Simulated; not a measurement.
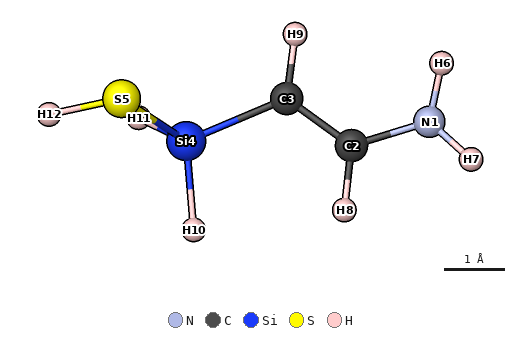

Figure 1. The structure as given in the input (ball-and-stick view, seen on its broad side; atoms are numbered from 1 in the order of the input).

**Molecular dynamics, with input and output: C2H7NSSi (part 1 of 2)**

System: C2H7NSSi, SMILES NC=C[SiH2]S.
Method: RKS PBE/6-31G*.

The geometry comes from this level: PBE0-D4/def2-TZVP. Figures and captions count atoms from 1; the log counts them from 0 in places.

The input:
```yaml
crystal:
  periodic: [false, false, false]
  atoms:
    - {symbol: N, position_ang: [-0.756642, 1.923484, 1.526377]}
    - {symbol: C, position_ang: [-0.493778, 1.106704, 0.469518]}
    - {symbol: C, position_ang: [-0.138931, -0.189917, 0.520465]}
    - {symbol: Si, position_ang: [0.119444, -1.157002, -1.005576]}
    - {symbol: S, position_ang: [2.184778, -1.754802, -1.091208]}
    - {symbol: H, position_ang: [-0.497425, 1.618017, 2.448473]}
    - {symbol: H, position_ang: [-0.764780, 2.916078, 1.381163]}
    - {symbol: H, position_ang: [-0.635503, 1.591430, -0.494170]}
    - {symbol: H, position_ang: [0.005114, -0.654561, 1.494400]}
    - {symbol: H, position_ang: [-0.241234, -0.296630, -2.167740]}
    - {symbol: H, position_ang: [-0.687981, -2.405470, -1.079221]}
    - {symbol: H, position_ang: [1.983839, -2.752431, -1.968478]}
basis:
  gaussian: {orbitals: "6-31G*"}
hamiltonian: {xc: {name: PBE}}
md: {timestep: 2 fs, n_steps: 30, ensemble: nve, temperature: 1500, initial_velocities: maxwell_boltzmann, seed: 206}
```

Run as:
```bash
dft run in.yaml --threads 4 --pin off --events-out ev --progress --plain --max-ram 10444MiB
```

Output:
```
Functional definition: PBE
  name "PBE"
  cite "Perdew, Burke & Ernzerhof, Phys. Rev. Lett. 77, 3865 (1996) doi:10.1103/PhysRevLett.77.3865"
  parent pbe
  parameter kappa = 0.804
  parameter beta = 0.06672455060314922
  exchange = pbe_x(kappa = kappa, mu = beta*pi^2/3)
  correlation = pbe_c(beta = beta)
1238 factors; their error is unknown
mean field evaluation 1: about -22367.6981 eV, gradient 6.2e1 eV
mean field evaluation 2: about -22349.5056 eV, gradient 1.0e2 eV
mean field evaluation 4: about -22376.5038 eV, gradient 1.0e1 eV
mean field evaluation 8: about -22376.7902 eV, gradient 3.2e-1 eV
mean field evaluation 16: about -22376.6965 eV, gradient 5.0e-4 eV
mean field -22376.69649243 eV, -822.3284286270 hartree, gradient 4.2e-5 eV, S^2 0.000000; 0 other end points of the search recorded, 0 dependent functions left out
the calculation of the forces begins
reference -22376.69652882 eV, -822.3284299643 hartree; 28, 28 occupied and 69, 69 virtual orbitals, 1238 factors
md step     0: t =     0.00 fs  T =  1500.0 K  F+E_penalty+E_count = -22376.69649243 eV  E_kin = 1.938900 eV  conserved = -22374.75759244 eV  (29 SCF iters)
these checks for a lower state are left out or cut short: starts, cluster_reference, orbital_swaps, neighbouring_geometries, increment
1238 factors; their error is unknown
mean field -22376.16142687 eV, -822.3087653304 hartree, gradient 8.7e-6 eV, S^2 0.000000; 0 other end points of the search recorded, 0 dependent functions left out
the calculation of the forces begins
reference -22376.16146322 eV, -822.3087666663 hartree; 28, 28 occupied and 69, 69 virtual orbitals, 1238 factors
md step     1: t =     2.00 fs  T =  1178.7 K  F+E_penalty+E_count = -22376.16142687 eV  E_kin = 1.523549 eV  conserved = -22374.63787769 eV  (31 SCF iters)
[... from here on the SCF iterations and repeated set-up lines of each step are left out, up to the last step ...]
md step     2: t =     4.00 fs  T =   804.9 K  F+E_penalty+E_count = -22375.71720302 eV  E_kin = 1.040387 eV  conserved = -22374.67681603 eV  (31 SCF iters)
md step     3: t =     6.00 fs  T =   500.0 K  F+E_penalty+E_count = -22375.27292656 eV  E_kin = 0.646327 eV  conserved = -22374.62659932 eV  (32 SCF iters)
md step     4: t =     8.00 fs  T =   517.0 K  F+E_penalty+E_count = -22375.31631989 eV  E_kin = 0.668268 eV  conserved = -22374.64805158 eV  (32 SCF iters)
md step     5: t =    10.00 fs  T =   745.6 K  F+E_penalty+E_count = -22375.64016311 eV  E_kin = 0.963801 eV  conserved = -22374.67636241 eV  (32 SCF iters)
md step     6: t =    12.00 fs  T =   823.7 K  F+E_penalty+E_count = -22375.74295800 eV  E_kin = 1.064730 eV  conserved = -22374.67822778 eV  (30 SCF iters)
md step     7: t =    14.00 fs  T =   708.1 K  F+E_penalty+E_count = -22375.57799902 eV  E_kin = 0.915310 eV  conserved = -22374.66268882 eV  (30 SCF iters)
md step     8: t =    16.00 fs  T =   691.9 K  F+E_penalty+E_count = -22375.56269036 eV  E_kin = 0.894321 eV  conserved = -22374.66836958 eV  (29 SCF iters)
md step     9: t =    18.00 fs  T =   768.7 K  F+E_penalty+E_count = -22375.64859857 eV  E_kin = 0.993631 eV  conserved = -22374.65496750 eV  (30 SCF iters)
md step    10: t =    20.00 fs  T =   847.7 K  F+E_penalty+E_count = -22375.77950259 eV  E_kin = 1.095774 eV  conserved = -22374.68372875 eV  (31 SCF iters)
md step    11: t =    22.00 fs  T =   868.4 K  F+E_penalty+E_count = -22375.76487775 eV  E_kin = 1.122451 eV  conserved = -22374.64242687 eV  (30 SCF iters)
md step    12: t =    24.00 fs  T =  1006.5 K  F+E_penalty+E_count = -22376.00300359 eV  E_kin = 1.301048 eV  conserved = -22374.70195550 eV  (32 SCF iters)
md step    13: t =    26.00 fs  T =   889.5 K  F+E_penalty+E_count = -22375.81900496 eV  E_kin = 1.149731 eV  conserved = -22374.66927419 eV  (31 SCF iters)
md step    14: t =    28.00 fs  T =   809.2 K  F+E_penalty+E_count = -22375.69708842 eV  E_kin = 1.045971 eV  conserved = -22374.65111743 eV  (30 SCF iters)
md step    15: t =    30.00 fs  T =   957.3 K  F+E_penalty+E_count = -22375.93231345 eV  E_kin = 1.237391 eV  conserved = -22374.69492286 eV  (31 SCF iters)
md step    16: t =    32.00 fs  T =   907.9 K  F+E_penalty+E_count = -22375.85373075 eV  E_kin = 1.173537 eV  conserved = -22374.68019377 eV  (32 SCF iters)
md step    17: t =    34.00 fs  T =   749.2 K  F+E_penalty+E_count = -22375.63592291 eV  E_kin = 0.968454 eV  conserved = -22374.66746848 eV  (31 SCF iters)
md step    18: t =    36.00 fs  T =   670.0 K  F+E_penalty+E_count = -22375.51250779 eV  E_kin = 0.866016 eV  conserved = -22374.64649202 eV  (30 SCF iters)
md step    19: t =    38.00 fs  T =   695.0 K  F+E_penalty+E_count = -22375.58182064 eV  E_kin = 0.898369 eV  conserved = -22374.68345130 eV  (31 SCF iters)
md step    20: t =    40.00 fs  T =   712.9 K  F+E_penalty+E_count = -22375.56756336 eV  E_kin = 0.921542 eV  conserved = -22374.64602152 eV  (32 SCF iters)
md step    21: t =    42.00 fs  T =   785.1 K  F+E_penalty+E_count = -22375.72622681 eV  E_kin = 1.014780 eV  conserved = -22374.71144683 eV  (31 SCF iters)
md step    22: t =    44.00 fs  T =   564.2 K  F+E_penalty+E_count = -22375.36408906 eV  E_kin = 0.729293 eV  conserved = -22374.63479622 eV  (30 SCF iters)
md step    23: t =    46.00 fs  T =   521.8 K  F+E_penalty+E_count = -22375.33776968 eV  E_kin = 0.674528 eV  conserved = -22374.66324140 eV  (31 SCF iters)
md step    24: t =    48.00 fs  T =   658.7 K  F+E_penalty+E_count = -22375.51507314 eV  E_kin = 0.851485 eV  conserved = -22374.66358847 eV  (32 SCF iters)
md step    25: t =    50.00 fs  T =   785.9 K  F+E_penalty+E_count = -22375.70335348 eV  E_kin = 1.015918 eV  conserved = -22374.68743500 eV  (31 SCF iters)
md step    26: t =    52.00 fs  T =   815.1 K  F+E_penalty+E_count = -22375.71466241 eV  E_kin = 1.053656 eV  conserved = -22374.66100680 eV  (30 SCF iters)
md step    27: t =    54.00 fs  T =   832.1 K  F+E_penalty+E_count = -22375.76065685 eV  E_kin = 1.075515 eV  conserved = -22374.68514145 eV  (30 SCF iters)
md step    28: t =    56.00 fs  T =   692.6 K  F+E_penalty+E_count = -22375.57146225 eV  E_kin = 0.895212 eV  conserved = -22374.67625035 eV  (30 SCF iters)
md step    29: t =    58.00 fs  T =   519.3 K  F+E_penalty+E_count = -22375.29920484 eV  E_kin = 0.671250 eV  conserved = -22374.62795533 eV  (30 SCF iters)
these checks for a lower state are left out or cut short: starts, cluster_reference, orbital_swaps, neighbouring_geometries, increment
1238 factors; their error is unknown
mean field -22375.58985093 eV, -822.2877603022 hartree, gradient 9.8e-6 eV, S^2 0.000000; 0 other end points of the search recorded, 0 dependent functions left out
the calculation of the forces begins
reference -22375.58988786 eV, -822.2877616593 hartree; 28, 28 occupied and 69, 69 virtual orbitals, 1238 factors
1238 factors; their error is unknown
mean field evaluation 256: about -22375.0046 eV, gradient 1.6e1 eV
mean field -22375.58985093 eV, -822.2877603022 hartree, gradient 2.8e-5 eV, S^2 0.000000; 1 other end points of the search recorded, 0 dependent functions left out
the calculation of the forces begins
reference -22375.58988786 eV, -822.2877616593 hartree; 28, 28 occupied and 69, 69 virtual orbitals, 1238 factors
md step    30: t =    60.00 fs  T =   720.5 K  F+E_penalty+E_count = -22375.58985093 eV  E_kin = 0.931370 eV  conserved = -22374.65848088 eV  (31 SCF iters)
```

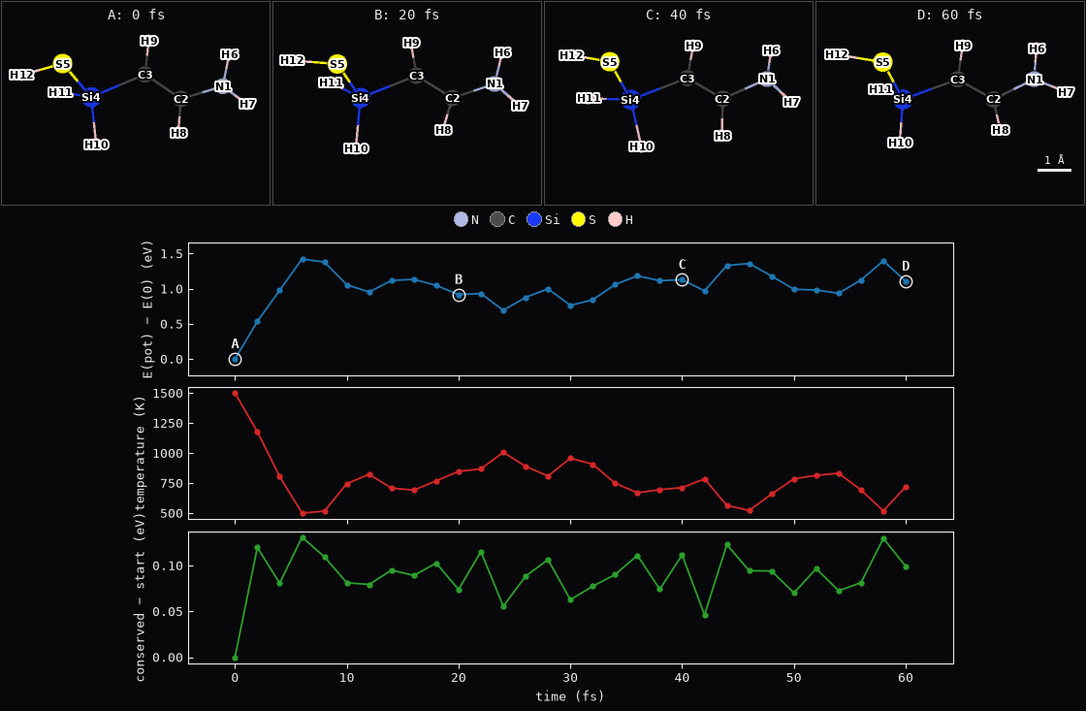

Figure 2. Frames of the molecular dynamics (ball-and-stick, seen at a tilt) above the curves, on which the letters mark them. The trajectory kept here has 31 frames over 60 fs. The temperature starts at 1500 K, ranges from 500 to 1500 K and averages 724 K over the second half. The potential energy ends 1.107 eV above its first value. The conserved quantity stays within 0.13 eV. After an unweighted best fit of the last frame on the first, the root-mean-square displacement is 0.33 Å.

```
Total energy: -22375.58988786 eV, -822.2877616593 hartree
Atom 0 at    -0.353545     1.876952     1.521445 Å, force    -0.383140    -0.628875     2.379967 eV/Å
Atom 1 at    -0.517812     1.054308     0.390192 Å, force     0.792485     4.803463     0.683902 eV/Å
Atom 2 at    -0.446062    -0.270207     0.403742 Å, force     0.313078    -0.823862    -0.461217 eV/Å
Atom 3 at    -0.052169    -1.261762    -1.085107 Å, force     2.549347     0.676816     1.073028 eV/Å
Atom 4 at     2.267512    -1.574284    -0.971074 Å, force    -0.899036    -1.787453    -0.527581 eV/Å
Atom 5 at    -0.370102     1.365367     2.431701 Å, force     0.125980     0.136532    -0.676720 eV/Å
Atom 6 at    -0.766625     2.813703     1.742592 Å, force     0.139122    -0.844655    -1.322269 eV/Å
Atom 7 at    -0.390914     1.840667    -0.404125 Å, force    -0.635799    -1.508429    -0.645170 eV/Å
Atom 8 at    -0.308737    -0.699279     1.401639 Å, force    -0.237534    -0.400231     0.048601 eV/Å
Atom 9 at    -0.087738    -0.571889    -2.354587 Å, force    -0.609477     0.492245    -0.827684 eV/Å
Atom 10 at    -0.866366    -2.400663    -0.904198 Å, force    -0.742369    -1.849818    -0.347613 eV/Å
Atom 11 at     2.447293    -2.926478    -1.499002 Å, force    -0.412656     1.734268     0.622756 eV/Å
Dipole moment:    -0.605126     0.358402     0.330956 e Å
```

Trajectory as extended XYZ (Å, eV, eV/Å), 31 frames, from step=0 to step=30:
```
12
Properties=species:S:1:pos:R:3:forces:R:3 step=0 time_fs=0.0 energy=-22376.69649 temperature=1500.0
N    -0.7566    1.9235    1.5264   -0.3043   0.0035  -0.0370
C    -0.4938    1.1067    0.4695   -0.0990   0.4880  -0.1682
C    -0.1389   -0.1899    0.5205    0.1549  -0.6969  -0.0531
Si    0.1194   -1.1570   -1.0056   -0.0749   0.0305   0.0861
S     2.1848   -1.7548   -1.0912    0.4254   0.1718   0.2222
H    -0.4974    1.6180    2.4485    0.1526  -0.1408   0.5320
H    -0.7648    2.9161    1.3812    0.0084   0.5740  -0.0251
H    -0.6355    1.5914   -0.4942   -0.0650   0.1964  -0.3037
H     0.0051   -0.6546    1.4944    0.0520  -0.1723   0.3207
H    -0.2412   -0.2966   -2.1677   -0.0981   0.1528  -0.2127
H    -0.6880   -2.4055   -1.0792   -0.1594  -0.2418  -0.0556
H     1.9838   -2.7524   -1.9685    0.0073  -0.3652  -0.3058
12
Properties=species:S:1:pos:R:3:forces:R:3 step=1 time_fs=2.0 energy=-22376.16143 temperature=1178.7
N    -0.7386    1.9331    1.5290    0.1465  -2.1769   0.8391
C    -0.4943    1.1180    0.4689    0.5327  -2.7456   1.4144
C    -0.1378   -0.2422    0.5007   -0.8203   3.1842   0.5083
Si    0.1368   -1.1545   -1.0057   -1.6502  -1.1226  -1.1216
S     2.1714   -1.7437   -1.0878    1.1910   2.1532   1.9276
H    -0.5099    1.5604    2.4665   -0.1359   0.8898  -0.4644
H    -0.7774    2.8853    1.2885   -0.0395   1.7115   0.5087
H    -0.7187    1.6440   -0.4014   -0.0920   0.6714  -2.2663
H    -0.0577   -0.6399    1.5078    0.2514  -0.4846   0.2675
H    -0.2645   -0.3648   -2.2709    0.1670  -0.1262   0.5982
H    -0.8159   -2.4164   -1.0126    0.8194   0.6116  -0.1433
H     1.9918   -2.7199   -1.8632   -0.3701  -2.5657  -2.0681
12
Properties=species:S:1:pos:R:3:forces:R:3 step=2 time_fs=4.0 energy=-22375.71720 temperature=804.9
N    -0.7202    1.9368    1.5339    0.0332  -0.2698  -0.1515
C    -0.4931    1.1205    0.4728    0.0989  -2.6312  -0.4768
C    -0.1393   -0.2842    0.4826   -1.3260   5.2160   1.9185
Si    0.1518   -1.1536   -1.0073   -2.7616  -1.8321  -2.0529
S     2.1594   -1.7300   -1.0820    1.3904   0.5739   0.7620
H    -0.5275    1.5368    2.4667   -0.0682   1.1729  -0.2491
H    -0.7915    2.9200    1.2154    0.0638  -0.5357   1.5822
H    -0.8055    1.7222   -0.3954    0.6338  -0.7732  -0.7219
H    -0.1108   -0.6439    1.5314    0.3508  -0.4168  -0.5087
H    -0.2813   -0.4378   -2.3511    0.3355  -0.1699   1.0939
H    -0.9125   -2.4039   -0.9514    1.3578   0.8328  -0.2774
H     1.9856   -2.7857   -1.8371   -0.1084  -1.1668  -0.9182
12
Properties=species:S:1:pos:R:3:forces:R:3 step=3 time_fs=6.0 energy=-22375.27293 temperature=500.0
N    -0.7016    1.9396    1.5385   -0.1968   0.6329  -1.5280
C    -0.4916    1.1146    0.4751   -0.4380  -1.8477  -1.6235
C    -0.1451   -0.3095    0.4706   -1.5282   6.0748   2.6848
Si    0.1631   -1.1552   -1.0118   -3.3981  -2.1225  -2.3716
S     2.1491   -1.7156   -1.0753    1.5473  -1.7716  -0.6955
H    -0.5478    1.5581    2.4574    0.1420   0.7246   0.7760
H    -0.8032    2.9343    1.2029    0.1083  -1.2087   1.8170
H    -0.8679    1.7709   -0.4171    1.2767  -1.8101   0.5099
H    -0.1506   -0.6638    1.5356    0.4274  -0.3525  -0.8925
H    -0.2853   -0.5173   -2.3894    0.3625   0.0000   1.1423
H    -0.9572   -2.3595   -0.9008    1.4908   0.6339  -0.3817
H     1.9752   -2.8961   -1.8461    0.2063   1.0468   0.5629
12
Properties=species:S:1:pos:R:3:forces:R:3 step=4 time_fs=8.0 energy=-22375.31632 temperature=517.0
N    -0.6837    1.9443    1.5388    0.0244  -1.0839  -0.9208
C    -0.4914    1.1027    0.4723   -0.5111  -1.4042  -1.1241
C    -0.1558   -0.3153    0.4673   -1.4165   6.0380   2.0876
Si    0.1697   -1.1598   -1.0196   -3.5201  -1.9077  -1.8364
S     2.1407   -1.7033   -1.0695    1.8890  -2.7031  -1.0931
H    -0.5626    1.6072    2.4778    0.1603   0.3661   0.6525
H    -0.8107    2.9023    1.2599   -0.1405   0.5079   0.8463
H    -0.8815    1.7502   -0.4192    1.3273  -1.7023   0.5528
H    -0.1739   -0.6972    1.5055    0.4504  -0.4060  -0.4415
H    -0.2754   -0.5967   -2.3840    0.2315   0.3373   0.6927
H    -0.9447   -2.2909   -0.8649    1.2210   0.0783  -0.4156
H     1.9728   -2.9664   -1.8336    0.2843   1.8798   0.9997
12
Properties=species:S:1:pos:R:3:forces:R:3 step=5 time_fs=10.0 energy=-22375.64016 temperature=745.6
N    -0.6656    1.9459    1.5365    0.3337  -2.5477   0.7317
C    -0.4930    1.0862    0.4658   -0.0983  -1.2773   0.8181
C    -0.1711   -0.3017    0.4707   -0.9975   4.9439   0.7562
Si    0.1715   -1.1669   -1.0298   -2.9106  -1.0672  -0.5742
S     2.1345   -1.6943   -1.0650    2.2560  -2.6047  -0.8862
H    -0.5713    1.6703    2.5232    0.1120   0.0362  -0.5571
H    -0.8236    2.8897    1.3493   -0.4342   1.9111  -0.2244
H    -0.8443    1.6644   -0.4002    0.7247  -0.4970  -0.6490
H    -0.1801   -0.7461    1.4586    0.4198  -0.4681   0.3146
H    -0.2567   -0.6633   -2.3521   -0.0562   0.7833  -0.2450
H    -0.8855   -2.2193   -0.8449    0.4121  -0.9255  -0.3145
H     1.9812   -2.9647   -1.7829    0.2385   1.7130   0.8299
12
Properties=species:S:1:pos:R:3:forces:R:3 step=6 time_fs=12.0 energy=-22375.74296 temperature=823.7
N    -0.6466    1.9406    1.5363   -0.2820   0.7482   0.7842
C    -0.4948    1.0657    0.4620    0.2257  -0.5069   3.0259
C    -0.1895   -0.2722    0.4765   -0.2849   2.0167   0.2079
Si    0.1692   -1.1755   -1.0409   -1.8388   0.2687   0.6318
S     2.1311   -1.6884   -1.0615    2.5936  -1.1968  -0.0530
H    -0.5756    1.7347    2.5472    0.1877  -0.6411  -0.8635
H    -0.8532    2.9502    1.4301    0.0575  -0.9225  -0.5586
H    -0.7793    1.5595   -0.4060   -0.0356   1.0150  -2.2169
H    -0.1701   -0.8130    1.4237    0.3391  -0.0585   0.2068
H    -0.2401   -0.6999   -2.3296   -0.3352   1.0948  -1.1108
H    -0.8105   -2.1831   -0.8369   -0.6961  -2.1045  -0.0799
H     1.9988   -2.8975   -1.7003    0.0691   0.2870   0.0259
12
Properties=species:S:1:pos:R:3:forces:R:3 step=7 time_fs=14.0 energy=-22375.57800 temperature=708.1
N    -0.6284    1.9372    1.5383   -0.6948   2.3562   0.0351
C    -0.4959    1.0436    0.4679   -0.7512   3.3297   1.3628
C    -0.2089   -0.2362    0.4830    0.7268  -2.7080   0.2696
Si    0.1645   -1.1837   -1.0511   -1.8176   0.9657   0.9196
S     2.1307   -1.6840   -1.0581    2.8627   1.6741   1.3477
H    -0.5729    1.7747    2.5382    0.2962  -1.2782  -0.0775
H    -0.8805    2.9755    1.4895    0.3343  -1.9675  -1.0497
H    -0.7157    1.4935   -0.4967    0.2229   0.6058  -0.1981
H    -0.1472   -0.8821    1.3968    0.1612   0.7264  -0.3332
H    -0.2363   -0.6946   -2.3495   -0.3159   0.9194  -0.9001
H    -0.7621   -2.2274   -0.8320   -0.8117  -2.0987  -0.0273
H     2.0190   -2.8193   -1.6168   -0.2129  -2.5250  -1.3489
12
Properties=species:S:1:pos:R:3:forces:R:3 step=8 time_fs=16.0 energy=-22375.56269 temperature=691.9
N    -0.6122    1.9404    1.5403   -0.3753   1.0408  -0.4900
C    -0.4995    1.0321    0.4782   -1.3254   6.5971  -0.6630
C    -0.2259   -0.2089    0.4903    1.5739  -6.6004  -0.1266
Si    0.1572   -1.1907   -1.0600   -2.8344   0.4534   0.5679
S     2.1339   -1.6775   -1.0531    2.6758   1.4820   1.1190
H    -0.5587    1.7657    2.5263    0.3224  -1.4448   0.4614
H    -0.8950    2.9254    1.5088   -0.0293  -0.4145  -1.2663
H    -0.6436    1.4507   -0.5950    0.1941   0.2759   1.8860
H    -0.1181   -0.9234    1.3570   -0.0373   1.0674  -0.2222
H    -0.2447   -0.6540   -2.4040   -0.0896   0.3933   0.0987
H    -0.7449   -2.3522   -0.8281    0.1077  -0.6489  -0.2658
H     2.0310   -2.8377   -1.5849   -0.1825  -2.2011  -1.0991
12
Properties=species:S:1:pos:R:3:forces:R:3 step=9 time_fs=18.0 energy=-22375.64860 temperature=768.7
N    -0.5969    1.9465    1.5410    0.6246  -1.9689   0.3181
C    -0.5072    1.0419    0.4863   -0.7979   5.8686  -1.2609
C    -0.2379   -0.2028    0.4973    1.5073  -6.3457  -1.1367
Si    0.1460   -1.1970   -1.0681   -3.2976  -0.2154   0.1948
S     2.1402   -1.6693   -1.0467    2.1711  -1.1585  -0.1575
H    -0.5322    1.7013    2.5319    0.1348  -0.7738  -0.4431
H    -0.9107    2.8595    1.4795   -0.8994   2.2802  -0.9915
H    -0.5640    1.4185   -0.6210   -0.1893   0.5605   2.1766
H    -0.0904   -0.9238    1.3088   -0.0928   0.5301   0.6990
H    -0.2564   -0.5985   -2.4547    0.0757  -0.0824   0.8858
H    -0.7235   -2.5017   -0.8344    0.7157   0.7055  -0.4597
H     2.0361   -2.9405   -1.5951    0.0477   0.5998   0.1750
```

Timing: the run behind this (12 atoms in its input) took 32 s (wall time) on 4 threads of Arm Neoverse V2. The host was shared, so the time is rough. The program was a development build.
